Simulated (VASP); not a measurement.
# FeGe: formation energy of interstitial Li, part 3 of 6

How easily does interstitial Li form in FeGe? The host is relaxed first, then a supercell is run with and without the defect. The start is a cell from a database of measured crystal structures.

VASP 6.6.1, plane waves and PAW; the level of theory is named at each step.

Still holding for the runs below: The magnetic state follows from one typed start and may not be the lowest.

So far. Step 2 (Relaxing the host crystal): The run ended after 7 ionic steps, 0.163 eV below its first step, once forces and stress met EDIFFG = -0.02. Step 3 (Relax the host again, on a new basis): The start already met the threshold, so nothing moved.

The database entry behind the starting cell differs from later determinations by our own check (about 0.2 % short), so it need not match the best structure at ambient conditions.

**4. The supercell without the defect**

Level of this step: PBEsol, spin-polarised from a ferromagnetic start; plane waves and PAW (Ge, Fe) (VASP).

System of this step: FeGe. Symmetry: P2_13, No. 198, cubic system. Conventional cell: a = 4.605 Å, b = 4.605 Å, c = 4.605 Å, α = 90.00°, β = 90.00°, γ = 90.00°. Ge has 7 Fe at 2.35 to 2.59 Å nearest. Nearest to Fe lie 7 Ge at 2.35 to 2.59 Å. Farther neighbours are not listed.

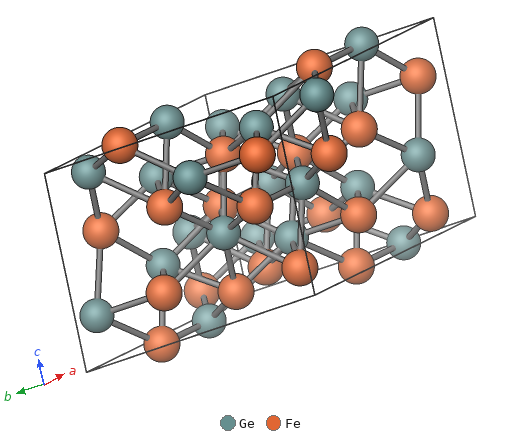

The cell of this step (germanium teal, iron orange). Some periodic images of atoms are drawn too.

The same cell, mesh and cutoff without the defect give the energy to subtract and, in a gapped host, the band edges to count from, so that most errors cancel.

File INCAR:

```
SYSTEM = FeGe
PREC = Normal
ENCUT = 300
EDIFF = 1E-05
NELM = 120
ISMEAR = 1
SIGMA = 0.2
LREAL = Auto
ALGO = Fast
GGA = PS
NBANDS = 148
ISPIN = 2
MAGMOM = 0 0 0 0 0 0 0 0 0 0 0 0 0 0 0 0 3 3 3 3 3 3 3 3 3 3 3 3 3 3 3 3
LASPH = .TRUE.
LMAXMIX = 4
LORBIT = 11
LWAVE = .FALSE.
LCHARG = .FALSE.
KPAR = 4
```

File POSCAR:

```
FeGe
1.0
   -4.6046512967      4.6046512967      4.6046512967
    4.6046512967     -4.6046512967      4.6046512967
    4.6046512967      4.6046512967     -4.6046512967
Ge Fe
16 16
Direct
    0.5000000000      0.4083620952      0.2500000000
    0.0000000000      0.9083620952      0.2500000000
    0.0000000000      0.4083620952      0.7500000000
    0.5000000000      0.9083620952      0.7500000000
    0.4083620952      0.2500000000      0.5000000000
    0.9083620952      0.7500000000      0.5000000000
    0.9083620952      0.2500000000      0.0000000000
    0.4083620952      0.7500000000      0.0000000000
    0.2500000000      0.5000000000      0.4083620952
    0.7500000000      0.0000000000      0.4083620952
    0.7500000000      0.5000000000      0.9083620952
    0.2500000000      0.0000000000      0.9083620952
    0.8416379048      0.8416379048      0.8416379048
    0.3416379048      0.3416379048      0.8416379048
    0.3416379048      0.8416379048      0.3416379048
    0.8416379048      0.3416379048      0.3416379048
    0.5000000000      0.6138707906      0.7500000000
    0.0000000000      0.1138707906      0.7500000000
    0.0000000000      0.6138707906      0.2500000000
    0.5000000000      0.1138707906      0.2500000000
    0.6138707906      0.7500000000      0.5000000000
    0.1138707906      0.2500000000      0.5000000000
    0.1138707906      0.7500000000      0.0000000000
    0.6138707906      0.2500000000      0.0000000000
    0.7500000000      0.5000000000      0.6138707906
    0.2500000000      0.0000000000      0.6138707906
    0.2500000000      0.5000000000      0.1138707906
    0.7500000000      0.0000000000      0.1138707906
    0.1361292094      0.1361292094      0.1361292094
    0.6361292094      0.6361292094      0.1361292094
    0.6361292094      0.1361292094      0.6361292094
    0.1361292094      0.6361292094      0.6361292094
```

File KPOINTS:

```
Automatic mesh
0
Gamma
4 4 4
0 0 0
```

Potentials, in the order of the species: Ge and Fe (PBE family, release 64).

Started as:

```console
$ mpirun -np 4 vasp_std
```

Log:

```text
[banner, memory and clock lines left out]
running    4 mpi-ranks, on    1 nodes
 distrk:  each k-point on    1 cores,    4 groups
 distr:  one band on    1 cores,    1 groups

 POSCAR found type information on POSCAR GeFe
 POSCAR found :  2 types and      32 ions
 [... a notice as in an earlier step ...]

 LDA part: xc-table for (Slater+PW92), standard interpolation
 POSCAR, INCAR and KPOINTS ok, starting setup
 FFT: planning ... GRIDC
 FFT: planning ... GRID_SOFT
 FFT: planning ... GRID
 WAVECAR not read
 entering main loop
       N       E                     dE             d eps       ncg     rms          rms(c)
DAV:   1     0.120576453428E+04    0.12058E+04   -0.50969E+04  4736   0.907E+02
DAV:   2    -0.112911320759E+03   -0.13187E+04   -0.12321E+04  4736   0.285E+02
DAV:   3    -0.239792427891E+03   -0.12688E+03   -0.11315E+03  5116   0.102E+02
DAV:   4    -0.246808869693E+03   -0.70164E+01   -0.67902E+01  6304   0.237E+01
DAV:   5    -0.246957679216E+03   -0.14881E+00   -0.14810E+00  6156   0.316E+00    0.557E+01
RMM:   6    -0.259946253222E+03   -0.12989E+02   -0.31141E+02  5104   0.730E+01    0.560E+01
RMM:   7    -0.227766481972E+03    0.32180E+02   -0.92471E+01  4739   0.451E+01    0.145E+01
RMM:   8    -0.227836920833E+03   -0.70439E-01   -0.21462E+00  5361   0.297E+00    0.500E+00
RMM:   9    -0.227729520135E+03    0.10740E+00   -0.53764E-01  5663   0.150E+00    0.264E+00
RMM:  10    -0.227676617715E+03    0.52902E-01   -0.15915E-01  5486   0.781E-01    0.101E+00
RMM:  11    -0.227671505719E+03    0.51120E-02   -0.34361E-02  5551   0.521E-01    0.401E-01
RMM:  12    -0.227671608939E+03   -0.10322E-03   -0.10970E-02  5678   0.235E-01    0.220E-01
RMM:  13    -0.227671615893E+03   -0.69541E-05   -0.22036E-03  5454   0.185E-01    0.981E-02
RMM:  14    -0.227671731843E+03   -0.11595E-03   -0.85626E-04  5778   0.523E-02    0.259E-02
RMM:  15    -0.227671744162E+03   -0.12319E-04   -0.12554E-04  5571   0.317E-02    0.138E-02
RMM:  16    -0.227671744848E+03   -0.68565E-06   -0.27727E-05  3794   0.104E-02
   1 F= -.22767174E+03 E0= -.22767966E+03  d E =0.237307E-01  mag=    16.3567
```

The job ended after 3.8 min (4 MPI ranks of Intel Xeon Platinum 8488C (Sapphire Rapids), shared host; peak memory 1.7 GiB; 15 min of CPU time).

From OUTCAR (step 4):

```text
  LATTYP: Found a body centered cubic cell.
 ALAT       =     9.2093025934

 Found      8 irreducible k-points:

   k-points           NKPTS =      8   k-points in BZ     NKDIM =      8   number of bands    NBANDS=    148

   dimension x,y,z NGX =    36 NGY =   36 NGZ =   36
   dimension x,y,z NGXF=    72 NGYF=   72 NGZF=   72

   ENCUT  =  300.0 eV  22.05 Ry    4.70 a.u.  11.26 11.26 11.26*2*pi/ulx,y,z

   NELECT =     192.0000    total number of electrons

 E-fermi :   7.3292

 spin component 1
 k-point     1 :       0.0000    0.0000    0.0000
  band No.  band energies     occupation
    ...
    101       7.3192      0.54233
    102       7.3192      0.54233
    103       7.3192      0.54233
    104       7.3192      0.54233
    105       7.3192      0.54233
    106       7.6853     -0.01520
    107       7.6853     -0.01520
    108       7.6853     -0.01520
    109       7.6853     -0.01520
    110       7.6853     -0.01520
    ...

 k-point     2 :       0.2500    0.0000    0.0000
  band No.  band energies     occupation
    ...
    100       7.0491      1.03175
    101       7.0781      1.03532
    102       7.0781      1.03532
    103       7.1817      0.97238
    104       7.2373      0.84705
    105       7.5575     -0.03426
    106       7.8087     -0.00181
    107       7.8292     -0.00116
    108       7.8292     -0.00116
    109       7.8340     -0.00104
    ...

 k-point     3 :       0.5000    0.0000    0.0000
  band No.  band energies     occupation
    ...
    100       6.9028      1.00510
    101       6.9028      1.00510
    102       6.9028      1.00510
    103       7.1015      1.03418
    104       7.1015      1.03418
    105       7.9357     -0.00008
    106       7.9357     -0.00008
    107       7.9357     -0.00008
    108       7.9357     -0.00008
    109       8.0219     -0.00001
    ...

 k-point     4 :       0.2500    0.2500    0.0000
  band No.  band energies     occupation
    ...
    100       6.9196      1.00682
    101       7.0237      1.02639
    102       7.0350      1.02892
    103       7.0615      1.03375
    104       7.1428      1.01657
    105       7.5631     -0.03495
    106       7.8789     -0.00036
    107       7.8885     -0.00028
    108       7.9530     -0.00005
    109       7.9591     -0.00004
    ...

  Total        1.2505574      1.2505574      1.2505574     -0.0000000     -0.0000000     -0.0000000
  in kB        5.1305508      5.1305508      5.1305508     -0.0000000     -0.0000000     -0.0000000
  external PRESSURE =       5.1305508 kB  Pullay stress =       0.0000000 kB

  energy-cutoff  :      300.00
  volume of cell :      390.53
      direct lattice vectors                 reciprocal lattice vectors
    -4.604651297  4.604651297  4.604651297     0.000000000  0.108585855  0.108585855
     4.604651297 -4.604651297  4.604651297     0.108585855  0.000000000  0.108585855
     4.604651297  4.604651297 -4.604651297     0.108585855  0.108585855  0.000000000

 POSITION                                       TOTAL-FORCE (eV/Angst)
 -----------------------------------------------------------------------------------
      0.72920      1.57312      3.03153         0.000916     -0.000916      0.000916
      5.33385     -3.03153      3.03153         0.000916     -0.000916      0.000916
      5.33385      1.57312     -1.57312         0.000916     -0.000916      0.000916
      5.33385      1.57312      3.03153         0.000916     -0.000916      0.000916
      1.57312      3.03153      0.72920        -0.000916      0.000916      0.000916
      1.57312      3.03153      5.33385        -0.000916      0.000916      0.000916
     -3.03153      3.03153      5.33385        -0.000916      0.000916      0.000916
      1.57312     -1.57312      5.33385        -0.000916      0.000916      0.000916
      3.03153      0.72920      1.57312         0.000916      0.000916     -0.000916
     -1.57312      5.33385      1.57312         0.000916      0.000916     -0.000916
      3.03153      5.33385      1.57312         0.000916      0.000916     -0.000916
      3.03153      5.33385     -3.03153         0.000916      0.000916     -0.000916
      3.87545      3.87545      3.87545        -0.000916     -0.000916     -0.000916
      3.87545      3.87545     -0.72920        -0.000916     -0.000916     -0.000916
      3.87545     -0.72920      3.87545        -0.000916     -0.000916     -0.000916
     -0.72920      3.87545      3.87545        -0.000916     -0.000916     -0.000916
      3.97782      2.92915      1.67550        -0.003822      0.003822     -0.003822
      3.97782      2.92915     -2.92915        -0.003822      0.003822     -0.003822
      3.97782     -1.67550      1.67550        -0.003822      0.003822     -0.003822
     -0.62683      2.92915      1.67550        -0.003822      0.003822     -0.003822
      2.92915      1.67550      3.97782         0.003822     -0.003822     -0.003822
      2.92915      1.67550     -0.62683         0.003822     -0.003822     -0.003822
      2.92915     -2.92915      3.97782         0.003822     -0.003822     -0.003822
     -1.67550      1.67550      3.97782         0.003822     -0.003822     -0.003822
      1.67550      3.97782      2.92915        -0.003822     -0.003822      0.003822
      1.67550      3.97782     -1.67550        -0.003822     -0.003822      0.003822
      1.67550     -0.62683      2.92915        -0.003822     -0.003822      0.003822
     -2.92915      3.97782      2.92915        -0.003822     -0.003822      0.003822
      0.62683      0.62683      0.62683         0.003822      0.003822      0.003822
      0.62683      0.62683      5.23148         0.003822      0.003822      0.003822
      0.62683      5.23148      0.62683         0.003822      0.003822      0.003822
      5.23148      0.62683      0.62683         0.003822      0.003822      0.003822
 -----------------------------------------------------------------------------------
    total drift:                               -0.000573     -0.000572     -0.000829

  FREE ENERGIE OF THE ION-ELECTRON SYSTEM (eV)
  ---------------------------------------------------
  free  energy   TOTEN  =      -227.6717448477 eV

  energy  without entropy=     -227.6954755868  energy(sigma->0) =     -227.67965509

 total charge
# of ion       s       p       d       tot
------------------------------------------
    1        1.117   1.284   0.159   2.561
    2        1.117   1.284   0.159   2.561
    3        1.117   1.284   0.159   2.561
    4        1.117   1.284   0.159   2.561
    5        1.117   1.284   0.159   2.561
    6        1.117   1.284   0.159   2.561
    7        1.117   1.284   0.159   2.561
    8        1.117   1.284   0.159   2.561
    9        1.117   1.284   0.159   2.561
   10        1.117   1.284   0.159   2.561
   11        1.117   1.284   0.159   2.561
   12        1.117   1.284   0.159   2.561
   13        1.117   1.284   0.159   2.561
   14        1.117   1.284   0.159   2.561
   15        1.117   1.284   0.159   2.561
   16        1.117   1.284   0.159   2.561
   17        0.396   0.539   6.497   7.432
   18        0.396   0.539   6.497   7.432
   19        0.396   0.539   6.497   7.432
   20        0.396   0.539   6.497   7.432
   21        0.396   0.539   6.497   7.432
   22        0.396   0.539   6.497   7.432
   23        0.396   0.539   6.497   7.432
   24        0.396   0.539   6.497   7.432
   25        0.396   0.539   6.497   7.432
   26        0.396   0.539   6.497   7.432
   27        0.396   0.539   6.497   7.432
   28        0.396   0.539   6.497   7.432
   29        0.396   0.539   6.497   7.432
   30        0.396   0.539   6.497   7.432
   31        0.396   0.539   6.497   7.432
   32        0.396   0.539   6.497   7.432
--------------------------------------------------
tot         24.209  29.171 106.499 159.880

 magnetization (x)
# of ion       s       p       d       tot
------------------------------------------
    1       -0.012  -0.053  -0.004  -0.069
    2       -0.012  -0.053  -0.004  -0.069
    3       -0.012  -0.053  -0.004  -0.069
    4       -0.012  -0.053  -0.004  -0.069
    5       -0.012  -0.053  -0.004  -0.069
    6       -0.012  -0.053  -0.004  -0.069
    7       -0.012  -0.053  -0.004  -0.069
    8       -0.012  -0.053  -0.004  -0.069
    9       -0.012  -0.053  -0.004  -0.069
   10       -0.012  -0.053  -0.004  -0.069
   11       -0.012  -0.053  -0.004  -0.069
   12       -0.012  -0.053  -0.004  -0.069
   13       -0.012  -0.053  -0.004  -0.069
   14       -0.012  -0.053  -0.004  -0.069
   15       -0.012  -0.053  -0.004  -0.069
   16       -0.012  -0.053  -0.004  -0.069
   17       -0.001  -0.002   1.115   1.112
   18       -0.001  -0.002   1.115   1.112
   19       -0.001  -0.002   1.115   1.112
   20       -0.001  -0.002   1.115   1.112
   21       -0.001  -0.002   1.115   1.112
   22       -0.001  -0.002   1.115   1.112
   23       -0.001  -0.002   1.115   1.112
   24       -0.001  -0.002   1.115   1.112
   25       -0.001  -0.002   1.115   1.112
   26       -0.001  -0.002   1.115   1.112
   27       -0.001  -0.002   1.115   1.112
   28       -0.001  -0.002   1.115   1.112
   29       -0.001  -0.002   1.115   1.112
   30       -0.001  -0.002   1.115   1.112
   31       -0.001  -0.002   1.115   1.112
   32       -0.001  -0.002   1.115   1.112
--------------------------------------------------
tot         -0.195  -0.893  17.787  16.698

[... 2 parts as in an earlier step ...]

[... 11 further parts left out ...]
```

This step gave:

```
electronic cycles                                 : 16
electrons                                         : 192
free energy (TOTEN)                               : -227.6717 eV
energy at zero smearing                           : -227.6797 eV
Fermi energy                                      : 7.329 eV
moment of the cell, from the last line of the log : 16.36 μB
```

Spin moment in the PAW sphere by element, in μB:

```
element  atoms   mean  spread (r.m.s.)  least  largest
     Ge     16  -0.07             0.00  -0.07    -0.07
     Fe     16   1.11             0.00   1.11     1.11
```

The atoms farthest from the mean of their element:

```
atom        x, y, z (Å)  spin moment in the PAW sphere (μB)
 Ge1   0.73, 1.57, 3.03                               -0.07
 Ge2  5.33, -3.03, 3.03                               -0.07
 Ge3  5.33, 1.57, -1.57                               -0.07
 Ge4   5.33, 1.57, 3.03                               -0.07
 Ge5   1.57, 3.03, 0.73                               -0.07
 Ge6   1.57, 3.03, 5.33                               -0.07
 Ge7  -3.03, 3.03, 5.33                               -0.07
 Ge8  1.57, -1.57, 5.33                               -0.07
```

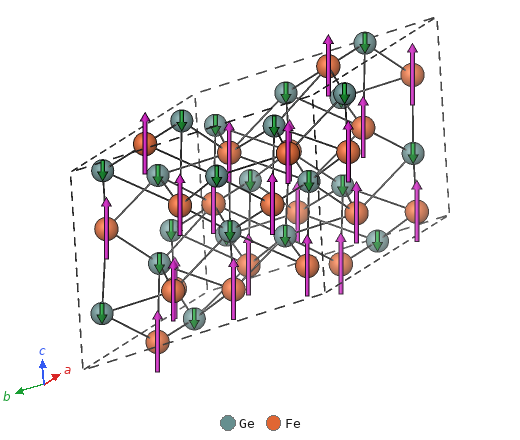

Spin moment in the PAW sphere as arrows, the longest 1.11 μB. Up and down stand for the sign. Arrows give size and sign along the axis of quantisation, drawn up and down the page. Each arrow also spans its atom, so small moments look longer than they are. The two directions have two colours. Some periodic images of atoms are drawn too.

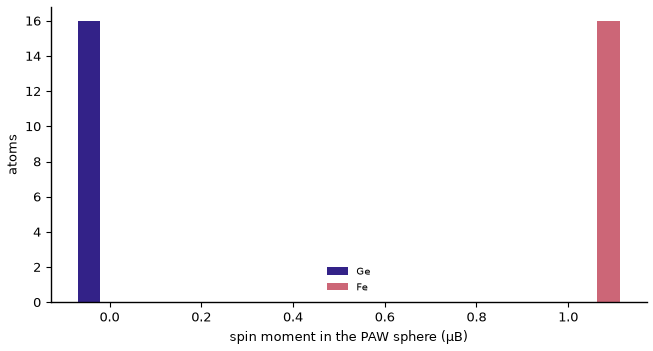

Spin moment in the PAW sphere as a stacked histogram.

The host is treated as a metal, as its relaxation found a gap under 0.3 eV or none, and only the neutral defect is run.

(Continued in part 4 of 6.)

[Lines on the potential files, build, host, timing and source positions are cut from VASP's logs without a mark.]

[Logs are printed without paths, hosts, clocks, repeated set-up lines and the standing remarks that a program may print on its own settings, such as how far it seeks lower states.]

[Hosts, paths, dates, database ids (printed as entryN), source tags and the programs' standing remarks are cut or masked in the printed files.]

[Runs that stopped without an error message from VASP are left out.]

[In band tables of VASP the shares of atoms and orbitals are scaled to a sum of 1 inside the atoms' spheres.]
